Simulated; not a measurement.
# Resistivity of PdTe from phonon scattering

PdTe, hexagonal, space group P6₃/mmc (No. 194); a = 4.157 Å and c = 5.612 Å. Computed with PBEsol: phonons by linear response on 3 × 3 × 2 wavevectors and couplings interpolated to a 12 × 12 × 8 mesh, at the computed lattice constants.

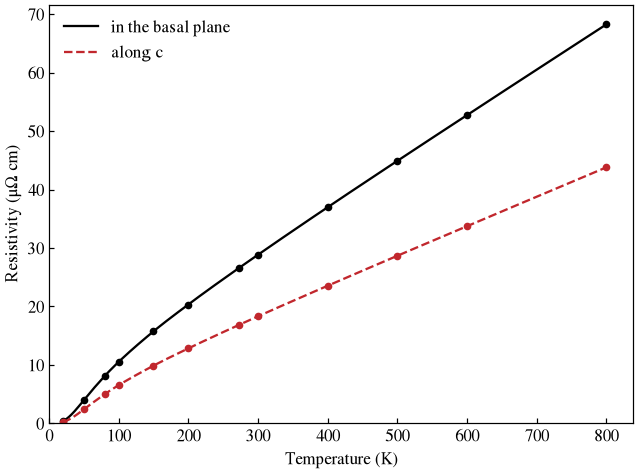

At 300 K scattering by phonons gives 28.8 μΩ cm in the basal plane and 18.3 μΩ cm along c. Between the two finest meshes of electron states the mean over directions at 300 K still changes by 10 %. Impurities, defects and surfaces, which add to the resistivity of a real sample, are left out.

Run time: 9.3 min on 8 threads of Arm Neoverse V2, shared host (DFPT phonons and electron-phonon coupling, PBEsol, TePd, 4 atoms, k-mesh 9×9×6, cutoff 420 eV, q-mesh 3×3×2, dense mesh 12×12×8).
